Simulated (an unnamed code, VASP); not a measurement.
**LiBr: VASP beside the unnamed code**

One calculation is typed for both programs; each brings its own data sets and cutoff. How far apart do they land?

Calculated with the unnamed code; plane waves, with VASP 6.6.1 beside it; elastic constants at LDA.

### 1. The structure

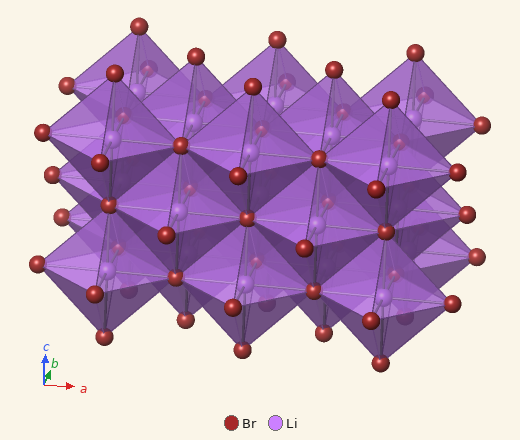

The cell as given, slightly off an axis (bromine red, lithium purple). 2×1×1 cells are drawn. This picture shows the conventional cell, with its axes. Some periodic images of atoms are drawn too.

### 2. The unnamed code: elastic constants, LDA

The unnamed code runs on its default PAW (the set named soft_2) files.

Elastic constants are differences of stresses under small strains, so they test the stress and the mesh.

input.yaml

```yaml
crystal:
  lattice:
    - [0.0, 2.6544075579, 2.6544075579]
    - [2.6544075579, 0.0, 2.6544075579]
    - [2.6544075579, 2.6544075579, 0.0]
  atoms:
    - { symbol: Br, position: [0.5, 0.5, 0.5] }
    - { symbol: Li, position: [0.0, 0.0, 0.0] }
hamiltonian:
  xc: lda
  pseudopotentials: { kind: paw }
kpoints:
  mp_grid: { grid: [8, 8, 8] }
scf:
  occupations: { method: gaussian, width: 0.03 }
elastic:
  mode: relaxed_ion
  stencil: two_point
output:
  forces: true
  stress: true
```

Command:

```sh
dft run input.yaml --threads 4 --pin off --max-ram 9216MiB --backend cpu --events-out ev --progress --plain --runs-dir out
```

Numbers of over 12 decimals in the logs are rounded to 6 here.

The log of the run:

```text
Engine: dft, aarch64-unknown-linux-gnu
Pseudopotentials: kind: paw
Pseudopotential: Br, paw, valence charge 7, recommended cutoff 420 eV (normal), Br.paw
Pseudopotential: Li, paw, valence charge 3, recommended cutoff 420 eV (normal), Li.paw
Functional definition: SPW92
  exchange = slater_x
  correlation = pw_c
Crystal: 2 atoms, lattice volume = 37.405 Å³
Basis set: ecut = 420 eV, 725 PW (Γ)
Bands: 9, of which v1, the nominal top of the filled ones, is band 5 counted from 1 (4 counted from 0)
Symmetry: 48 space group operations
Space group: Fm-3m (ITA 225), of the structure as read, at distance tolerance 3.3e-5 Å
k-points: 29 of 512
Non-local potential: Br, projectors of the file, l = 0: 2, l = 1: 2, l = 2: 2
Non-local potential: Li, projectors of the file, l = 0: 3, l = 1: 2, l = 2: 1
PAW form: soft (Blöchl's): semilocal exchange-correlation on the pseudo side does not see the compensation charge
PAW frozen core: Br, regenerated for the run's functional, and the local potential with it (the file was generated under x = pbe(κ = 0.804, μ = 0.219515), c = pbe(β = 0.066725))
PAW one-centre angular grid: Br, 110 points (default); XC on 64 Gauss nodes
PAW one-centre angular grid: Li, 110 points (default); XC on 64 Gauss nodes
Initial density: superposition of atomic densities (neutral atoms: chi_scale 0, normalization atom), corrected by the library's trained network
Initial wavefunctions: pseudopotential atomic-orbital guess
Functional: x = slater, c = lda
SCF iter   1: F=—  HF=-2898.681532 eV  |F-HF|=—  |Δ(HF+E_count)|=         —  Δρ=5.13e-3  dr2=4.25e-3  ethr=1.77e-3  ⟨swp⟩=5.0  Hψ=1911  notcnv=0
preconditioner: auto → none  [insulator: Δε(μ)=5.156 eV  Ē_g=13.289 eV  σ=0.030 eV  W_gap=1.00  n_scr=8 (ndim 8)  ℏωp=17.2 eV  f_vac=0.000  D(μ)=0.00/eV (n_scr^D=0)  ε∞_Penn≈2.7]
SCF iter   2: F=—  HF=-2898.677374 eV  |F-HF|=—  |Δ(HF+E_count)|=   4.16e-3  Δρ=2.32e-3  dr2=9.31e-4  ethr=4.25e-5  ⟨swp⟩=2.0  Hψ=728  notcnv=0
SCF iter   3: F=—  HF=-2898.676555 eV  |F-HF|=—  |Δ(HF+E_count)|=   8.19e-4  Δρ=1.59e-4  dr2=4.63e-6  ethr=9.31e-6  ⟨swp⟩=2.0  Hψ=480  notcnv=0
SCF iter   4: F=—  HF=-2898.676556 eV  |F-HF|=—  |Δ(HF+E_count)|=   4.68e-7  Δρ=2.42e-5  dr2=3.83e-7  ethr=4.63e-8  ⟨swp⟩=2.5  Hψ=381  notcnv=0
SCF iter   5: F=—  HF=-2898.676555 eV  |F-HF|=—  |Δ(HF+E_count)|=   4.45e-7  Δρ=5.78e-6  dr2=3.60e-9  ethr=3.83e-9  ⟨swp⟩=2.0  Hψ=369  notcnv=0
SCF iter   6: F=—  HF=-2898.676555 eV  |F-HF|=—  |Δ(HF+E_count)|=  5.86e-10  Δρ=1.20e-6  dr2=1.51e-10  ethr=3.60e-11  ⟨swp⟩=1.9  Hψ=314  notcnv=0
SCF iter   7: F=-2898.676555 eV  HF=-2898.676555 eV  |F-HF|=1.36e-12  |Δ(HF+E_count)|=  7.73e-12  Δρ=2.18e-8  dr2=9.77e-14  ethr=1.00e-12  ⟨swp⟩=5.0  Hψ=1248  notcnv=0
SCF 1 converged in 7 iterations: F = -2898.676555 eV  dr2 = 9.77e-14
  greatest PAW one-centre occupation: 1.000 electrons in one spin orbital (limit 2), on the Li atom at site 1 (counted from 0), in its partial waves of l = 0
Crystal: 2 atoms, lattice volume = 37.330 Å³
Symmetry: 16 space group operations
k-points: 59 of 512
Initial density: handed on by an earlier stage of this run
Initial wavefunctions: those handed on with the density
iter 1 solved again at ethr=1.94e-8 eV; its pass at ethr=3.10e-3 eV (dr2=1.94e-6 eV) is discarded
SCF iter   1: F=—  HF=-2898.676517 eV  |F-HF|=—  |Δ(HF+E_count)|=         —  Δρ=8.54e-5  dr2=3.41e-6  ethr=1.94e-8  ⟨swp⟩=3.0  Hψ=4766  notcnv=0
preconditioner: auto → none  [insulator: Δε(μ)=5.161 eV  Ē_g=13.299 eV  σ=0.030 eV  W_gap=1.00  n_scr=8 (ndim 8)  ℏωp=17.2 eV  f_vac=0.000  D(μ)=0.00/eV (n_scr^D=0)  ε∞_Penn≈2.7]
SCF iter   2: F=—  HF=-2898.676515 eV  |F-HF|=—  |Δ(HF+E_count)|=   1.55e-6  Δρ=3.72e-5  dr2=6.05e-7  ethr=1.94e-8  ⟨swp⟩=2.0  Hψ=767  notcnv=0
[...]
SCF 2 converged in 6 iterations: F = -2898.676514 eV  dr2 = 3.84e-14
Crystal: 2 atoms, lattice volume = 37.480 Å³
[...]
preconditioner: auto → none  [insulator: Δε(μ)=5.139 eV  Ē_g=13.279 eV  σ=0.030 eV  W_gap=1.00  n_scr=8 (ndim 8)  ℏωp=17.2 eV  f_vac=0.000  D(μ)=0.00/eV (n_scr^D=0)  ε∞_Penn≈2.7]
[...]
SCF 3 converged in 5 iterations: F = -2898.676534 eV  dr2 = 3.36e-15
Symmetry: 8 space group operations
k-points: 95 of 512
[...]
preconditioner: auto → none  [insulator: Δε(μ)=5.147 eV  Ē_g=13.289 eV  σ=0.030 eV  W_gap=1.00  n_scr=8 (ndim 8)  ℏωp=17.2 eV  f_vac=0.000  D(μ)=0.00/eV (n_scr^D=0)  ε∞_Penn≈2.7]
SCF iter   2: F=—  HF=-2898.676541 eV  |F-HF|=—  |Δ(HF+E_count)|=   1.83e-7  Δρ=1.84e-5  dr2=2.89e-8  ethr=1.37e-9  ⟨swp⟩=1.6  Hψ=1008  notcnv=0
SCF iter   3: F=—  HF=-2898.676541 eV  |F-HF|=—  |Δ(HF+E_count)|=   6.83e-8  Δρ=1.21e-6  dr2=1.87e-10  ethr=2.89e-10  ⟨swp⟩=2.3  Hψ=1353  notcnv=0
SCF iter   4: F=—  HF=-2898.676541 eV  |F-HF|=—  |Δ(HF+E_count)|=  2.29e-10  Δρ=9.87e-8  dr2=3.01e-12  ethr=1.87e-12  ⟨swp⟩=2.2  Hψ=1261  notcnv=0
SCF iter   5: F=—  HF=-2898.676541 eV  |F-HF|=—  |Δ(HF+E_count)|=  1.36e-12  Δρ=1.64e-8  dr2=1.32e-13  ethr=1.00e-12  ⟨swp⟩=5.5  Hψ=3060  notcnv=0
SCF iter   6: F=-2898.676541 eV  HF=-2898.676541 eV  |F-HF|=4.55e-13  |Δ(HF+E_count)|=  4.55e-13  Δρ=4.27e-9  dr2=9.76e-16  ethr=1.00e-12  ⟨swp⟩=4.7  Hψ=2533  notcnv=0
SCF 4 converged in 6 iterations: F = -2898.676541 eV  dr2 = 9.76e-16
iter 1 solved again at ethr=3.48e-11 eV; its pass at ethr=3.10e-3 eV (dr2=3.48e-9 eV) is discarded
SCF iter   1: F=—  HF=-2898.676541 eV  |F-HF|=—  |Δ(HF+E_count)|=         —  Δρ=2.11e-5  dr2=3.50e-9  ethr=3.48e-11  ⟨swp⟩=2.1  Hψ=7141  notcnv=0
preconditioner: auto → none  [insulator: Δε(μ)=5.146 eV  Ē_g=13.289 eV  σ=0.030 eV  W_gap=1.00  n_scr=8 (ndim 8)  ℏωp=17.2 eV  f_vac=0.000  D(μ)=0.00/eV (n_scr^D=0)  ε∞_Penn≈2.7]
SCF iter   2: F=—  HF=-2898.676541 eV  |F-HF|=—  |Δ(HF+E_count)|=   1.43e-7  Δρ=1.06e-5  dr2=8.74e-10  ethr=3.48e-11  ⟨swp⟩=1.0  Hψ=855  notcnv=0
SCF iter   3: F=—  HF=-2898.676542 eV  |F-HF|=—  |Δ(HF+E_count)|=   4.78e-8  Δρ=7.72e-8  dr2=3.01e-12  ethr=8.74e-12  ⟨swp⟩=1.0  Hψ=857  notcnv=0
SCF iter   4: F=-2898.676542 eV  HF=-2898.676542 eV  |F-HF|=1.36e-12  |Δ(HF+E_count)|=  3.64e-12  Δρ=7.48e-9  dr2=6.76e-15  ethr=1.00e-12  ⟨swp⟩=5.5  Hψ=3015  notcnv=0
SCF 5 converged in 4 iterations: F = -2898.676542 eV  dr2 = 6.76e-15
SCF converged after 7 iterations
Free energy (F): -2898.676555 eV
Harris-Foulkes:  -2898.676555 eV  (|F-HF|=1.36e-12)
Internal energy: -2898.676555 eV  (E = F + TS)
E sigma→0 (E₀):  -2898.676555 eV
Fermi energy:    5.356179 eV
--- Per-component energies (eV) ---
  E_band       = -94.653409
  E_kinetic    = 157.240962
  E_local      = -293.184329  (includes V_loc(G=0)·N_el)
  E_nonlocal   = 38.987863
  E_hartree    = 73.128338
  E_xc         = -273.162537
  E_vxc        = -120.353813  (∫ρ·V_xc dr)
  E_paw        = -2179.177872  (= ΣΔE_a)
  E_vpaw       = -23.600764  (= ΣTr[D̂ρ^β])
  E_aug_tail   = -0.000004  (compensation charges beyond the density's cutoff)
  E_ewald      = -422.715489
  E_core_change = 0.206511  (= ΣΔE_core)
  E_smearing   = -0.000000  (= −TS)
  E_closure    = -0.000000  (closes the sum)
  Σ components = -2898.676555   (vs F -2898.676555, Δ=0.00e0)
--- Forces (eV/Å), atoms counted from 1 ---
  atom   1  Br     0.00000000    -0.00000000    -0.00000000
  atom   2  Li    -0.00000000     0.00000000     0.00000000
  max |Σ_I F_I| component: 1.21e-29 eV/Å
--- Stress (GPa, compression-positive) ---
        0.024122       0.000000       0.000000
        0.000000       0.024122      -0.000000
        0.000000       0.000000       0.024122
  P = ⅓ Tr σ = 0.0241 GPa (0.241 kbar)
--- Band table (eV; the first three rows and the last of 29) ---
  k-point 0: bands = ["-40.4078", "-11.1124", "2.7792", "2.7792", "2.7792", "7.9329", "13.2418", "13.2418", "13.2418"]
  k-point 1: bands = ["-40.4075", "-11.0320", "2.0809", "2.7275", "2.7275", "8.4783", "12.5029", "13.0874", "13.0874"]
  k-point 2: bands = ["-40.4067", "-10.8261", "0.7939", "2.6113", "2.6113", "8.7721", "11.8795", "11.8795", "12.7962"]
  k-point 28: bands = ["-40.4049", "-10.2460", "0.1676", "0.1676", "1.4072", "11.0283", "11.3028", "12.3572", "12.3572"]
--- Elastic constants: 2 strain directions × 2 members + reference (group order 48) ---
  dense FFT box of the reference and of every strained cell: 27×27×27
  strains applied: 11, 23; error gains: componentwise 1.00 (the most a stress slope's error grows in a printed constant), spectral 1.73 (1 for all six strains in a standard setting)
  C = ∂σ_k/∂η_j (tension-positive GPa; Voigt order 11 22 33 23 13 12):
        62.250     18.989     18.989     -0.000     -0.000     -0.000
        18.989     62.250     18.989     -0.000     -0.000      0.000
        18.989     18.989     62.250     -0.000      0.000      0.000
        -0.000      0.000      0.000     22.118     -0.000     -0.000
        -0.000      0.000      0.000      0.000     22.118      0.000
        -0.000      0.000     -0.000     -0.000     -0.000     22.118
  reference stress σ⁰ (GPa):     -0.024     -0.024     -0.024     -0.000     -0.000     -0.000
  C* (energy form; C + prestress term) asymmetry max|C*_kj − C*_jk| = 7.105e-15 GPa — a small one proves nothing (zero by symmetry where the batch's group is 432, −43m or m−3m); a large one is finite-difference/SCF noise where every solve meets its electron count
  moduli (Voigt/Reuss/Hill, GPa): K = 33.41/33.41/33.41   G = 21.92/21.92/21.92   E = 53.96   ν = 0.231
  mechanically stable: yes (min eigenvalue of sym C = 22.12 GPa)
  strain η (Voigt 11):  stress-route row diagonal C_11 = 62.25 GPa, energy-path curvature d²(F+E_count+ΔE)/dδ²/Ω₀ = 62.27 GPa
         δ    σ_11 (GPa)             F (eV)   n_scf  n_hpsi   n_pw
    -2.000e-3      -0.1502       -2898.6765143       6   10512    743   relax 0 steps, max|allowed force component| 3.20e-31 eV/Å
     2.000e-3       0.0988       -2898.6765343       5    8974    745   relax 0 steps, max|allowed force component| 5.05e-31 eV/Å
  strain η (Voigt 23):  stress-route row diagonal C_44 = 22.12 GPa, energy-path curvature d²(F+E_count+ΔE)/dδ²/Ω₀ = 22.15 GPa
         δ    σ_23 (GPa)             F (eV)   n_scf  n_hpsi   n_pw
    -2.000e-3      -0.0443       -2898.6765415       6   18132    745   relax 0 steps, max|allowed force component| 1.68e-30 eV/Å
     2.000e-3       0.0442       -2898.6765415       4   13220    745   relax 0 steps, max|allowed force component| 9.86e-32 eV/Å
```

It took 2.4 s on 4 threads of Arm Neoverse V1, shared host; peak memory 0.33 GiB.

The run ends at a pressure of 0.02 GPa.

(Continued in part 2 of 2.)

[Lines on the potential files, build, host, timing and source positions are cut from VASP's logs without a mark.]

[Logs are printed without paths, hosts, clocks, repeated set-up lines and the standing remarks that a program may print on its own settings, such as how far it seeks lower states.]

[Hosts, paths, dates, database ids (printed as entryN), source tags and the programs' standing remarks are cut or masked in the printed files.]
